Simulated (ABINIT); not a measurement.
# Band structure of Li₂S

Li₂S, cubic, space group Fm3̄m (No. 225), a = 5.689 Å. The plot shows bands calculated in ABINIT with the LDA functional (a plane-wave cutoff of 898 eV). Dots are the computed points. Zero is the top of the valence band.

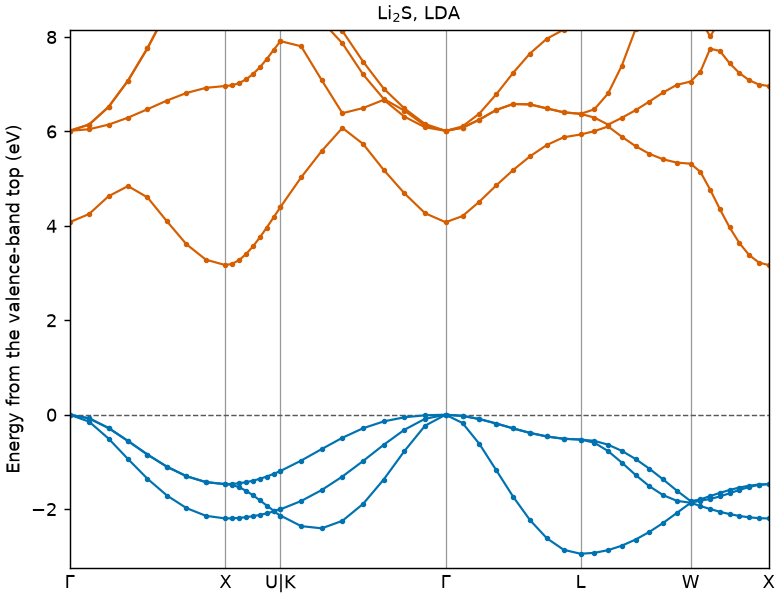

Along this path the valence-band top lies at Γ and the conduction-band bottom at X. That makes an indirect gap of 3.17 eV. Vertical transitions start at 4.08 eV, at Γ. The top valence bands (3 of them) reach down to −2.9 eV. Gaps from LDA tend to fall short of measured ones, often by a third or more.

Measured cost of this study's runs, whether or not they are used above (ABINIT, LDA, Li2S, 3 atoms, cutoff 33 Ha), all on 1 thread of Arm Neoverse V1, shared host:

| run | k-mesh | wall time |
| --- | --- | --- |
| SCF | 6×6×6 | 12 s |
| bands | – | 22 s |

Each time is that of one step. Some steps read the files of earlier runs, which need not all be listed here.
